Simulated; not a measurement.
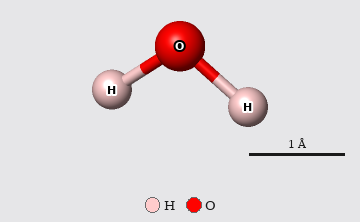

*The structure as given in the input (ball-and-stick view, seen at a tilt).*

Bond lengths as drawn: H–O 0.96 Å.

# Geometry relaxation, with input and output: H$_{2}$O

- system: H$_{2}$O
- method: RKS PBE0-D4/def2-TZVP

Figures and captions count atoms from 1; the log counts them from 0 in places.

Input file:
```yaml
crystal:
  periodic: [false, false, false]
  atoms:
    - {symbol: H, position_ang: [2.352730, 0.701342, 1.570291]}
    - {symbol: O, position_ang: [1.901672, 0.781555, 2.414962]}
    - {symbol: H, position_ang: [1.241563, 1.463945, 2.268411]}
basis:
  gaussian: {orbitals: def2-TZVP}
hamiltonian: {xc: pbe0, dispersion: d4}
relax: {f_tol: 0.005, max_steps: 200}
```

Command:
```bash
dft run in.yaml --threads 8 --pin off --events-out ev --progress --plain --max-ram 19148MiB
```

What the program printed:
```
Functional definition: PBE0
  name "PBE0"
  cite "Adamo & Barone, J. Chem. Phys. 110, 6158 (1999) doi:10.1063/1.478522"
  cite "Perdew, Burke & Ernzerhof, Phys. Rev. Lett. 77, 3865 (1996) doi:10.1103/PhysRevLett.77.3865"
  parent pbe
  parameter a = 0.25
  parameter kappa = 0.804
  parameter beta = 0.06672455060314922
  exchange = (1 - a)*pbe_x(kappa = kappa, mu = beta*pi^2/3) + a*exact_x
  correlation = pbe_c(beta = beta)
239 factors; their error is unknown
mean field evaluation 1: about -2074.4271 eV, gradient 5.0e1 eV
mean field evaluation 2: about -2069.6162 eV, gradient 7.2e1 eV
mean field evaluation 4: about -2078.3292 eV, gradient 1.6e-1 eV
mean field evaluation 8: about -2078.3326 eV, gradient 2.6e-1 eV
mean field -2078.33271067 eV, -76.3773183725 hartree, gradient 1.3e-5 eV, S^2 0.000000; 0 other end points of the search recorded, 0 dependent functions left out
the calculation of the forces begins
reference -2078.33272473 eV, -76.3773188893 hartree; 5, 5 occupied and 38, 38 virtual orbitals, 239 factors
relax step   1: F+E_penalty+E_count = -2078.33697434 eV  Δ(F+E_penalty+E_count) = +0.000e0 eV  max|allowed force component| = 1.180e-1 eV/Å  Δτ_max = 0.0000 Å  (23 SCF iters, accepted)
these checks for a lower state are left out or cut short: starts, cluster_reference, orbital_swaps, neighbouring_geometries, increment
239 factors; their error is unknown
mean field evaluation 16: about -2078.3293 eV, gradient 2.8e-1 eV
mean field -2078.33295197 eV, -76.3773272402 hartree, gradient 1.2e-5 eV, S^2 0.000000; 0 other end points of the search recorded, 0 dependent functions left out
the calculation of the forces begins
reference -2078.33296601 eV, -76.3773277560 hartree; 5, 5 occupied and 38, 38 virtual orbitals, 239 factors
relax step   2: F+E_penalty+E_count = -2078.33721201 eV  Δ(F+E_penalty+E_count) = -2.377e-4 eV  max|allowed force component| = 6.093e-2 eV/Å  Δτ_max = 0.0015 Å  (27 SCF iters, accepted)
these checks for a lower state are left out or cut short: starts, cluster_reference, orbital_swaps, neighbouring_geometries, increment
239 factors; their error is unknown
mean field -2078.33307272 eV, -76.3773316778 hartree, gradient 1.2e-5 eV, S^2 0.000000; 0 other end points of the search recorded, 0 dependent functions left out
the calculation of the forces begins
reference -2078.33308673 eV, -76.3773321926 hartree; 5, 5 occupied and 38, 38 virtual orbitals, 239 factors
relax step   3: F+E_penalty+E_count = -2078.33732902 eV  Δ(F+E_penalty+E_count) = -1.170e-4 eV  max|allowed force component| = 1.310e-2 eV/Å  Δτ_max = 0.0023 Å  (28 SCF iters, accepted)
these checks for a lower state are left out or cut short: starts, cluster_reference, orbital_swaps, neighbouring_geometries, increment
239 factors; their error is unknown
mean field evaluation 32: about -2078.3294 eV, gradient 2.6e-1 eV
mean field -2078.33307682 eV, -76.3773318283 hartree, gradient 1.2e-5 eV, S^2 0.000000; 0 other end points of the search recorded, 0 dependent functions left out
the calculation of the forces begins
reference -2078.33309082 eV, -76.3773323429 hartree; 5, 5 occupied and 38, 38 virtual orbitals, 239 factors
relax step   4: F+E_penalty+E_count = -2078.33733263 eV  Δ(F+E_penalty+E_count) = -3.606e-6 eV  max|allowed force component| = 7.181e-4 eV/Å  Δτ_max = 0.0004 Å  (28 SCF iters, accepted)
```

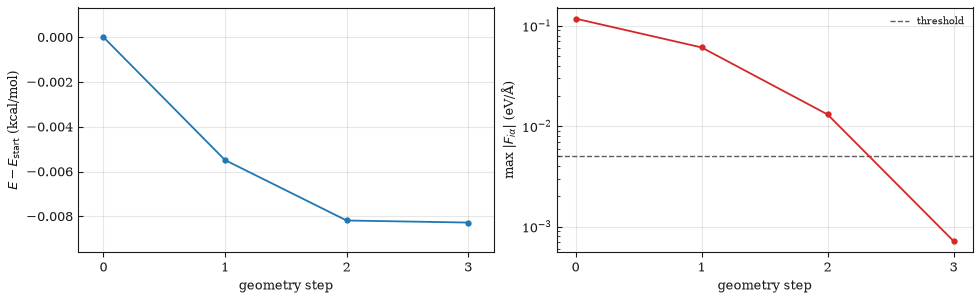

*Progress of the relaxation, step by step (the first geometry is step 0 here and step 1 in the log).*

The energy falls by 0.01 kcal/mol in 3 geometry steps. The largest force component goes from 0.12 to 0.00072 eV/Å. No atom moves by more than 0.005 Å after the best rigid fit.

```
239 factors; their error is unknown
mean field -2078.33307682 eV, -76.3773318283 hartree, gradient 1.2e-5 eV, S^2 0.000000; 1 other end points of the search recorded, 0 dependent functions left out
the calculation of the forces begins
reference -2078.33309082 eV, -76.3773323429 hartree; 5, 5 occupied and 38, 38 virtual orbitals, 239 factors
Total energy: -2078.33734663 eV, -76.3774887410 hartree
Atom 0 at     2.354978     0.699078     1.570644 Å, force     0.000442    -0.000123    -0.000718 eV/Å
Atom 1 at     1.901096     0.783364     2.411863 Å, force    -0.000552     0.000265     0.000626 eV/Å
Atom 2 at     1.239891     1.464400     2.271157 Å, force     0.000111    -0.000142     0.000093 eV/Å
Dipole moment:    -0.076444     0.220037    -0.362065 e Å
```

Trajectory as extended XYZ (Å, eV, eV/Å), 4 frames, from step=1 to step=4:
```
3
Properties=species:S:1:pos:R:3:forces:R:3 step=1 energy=-2078.33697
H     2.3527    0.7013    1.5703    0.0066  -0.0323   0.0638
O     1.9017    0.7816    2.4150   -0.0162   0.0634  -0.1180
H     1.2416    1.4639    2.2684    0.0096  -0.0312   0.0541
3
Properties=species:S:1:pos:R:3:forces:R:3 step=2 energy=-2078.33721
H     2.3535    0.7005    1.5705    0.0091  -0.0205   0.0290
O     1.9015    0.7823    2.4136   -0.0110   0.0353  -0.0609
H     1.2410    1.4641    2.2695    0.0019  -0.0148   0.0319
3
Properties=species:S:1:pos:R:3:forces:R:3 step=3 energy=-2078.33733
H     2.3552    0.6989    1.5705   -0.0094   0.0035   0.0131
O     1.9010    0.7834    2.4119    0.0032   0.0017  -0.0114
H     1.2397    1.4645    2.2713    0.0063  -0.0052  -0.0017
3
Properties=species:S:1:pos:R:3:forces:R:3 step=4 energy=-2078.33733
H     2.3550    0.6991    1.5706    0.0004  -0.0001  -0.0007
O     1.9011    0.7834    2.4119   -0.0006   0.0003   0.0006
H     1.2399    1.4644    2.2712    0.0001  -0.0001   0.0001
```

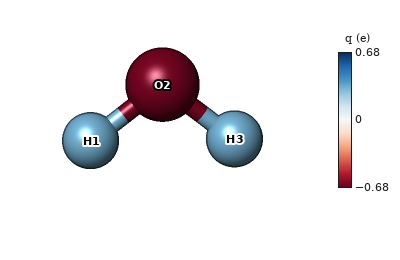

*Mulliken charges, as the colour of each atom (ball-and-stick view, seen on its broad side; atoms are numbered from 1 in the order of the input; Mulliken charges depend strongly on the basis).*

By element: H +0.32 and O −0.65 e.

Results in brief:

| quantity | value |
| --- | --- |
| outcome | converged |
| total energy | −2078.3373 eV |
| mean-field energy | −2078.3331 eV |
| dispersion energy | −0.0043 eV |
| SCF solution under orbital rotations | stable |
| largest force (length of the vector) at the end | 0.001 eV/Å |
| dipole moment | 2.07 D |
| hardware | 8 threads of Arm Neoverse V2, 23 GiB of memory available, shared host |
| peak memory | 0.61 GiB |
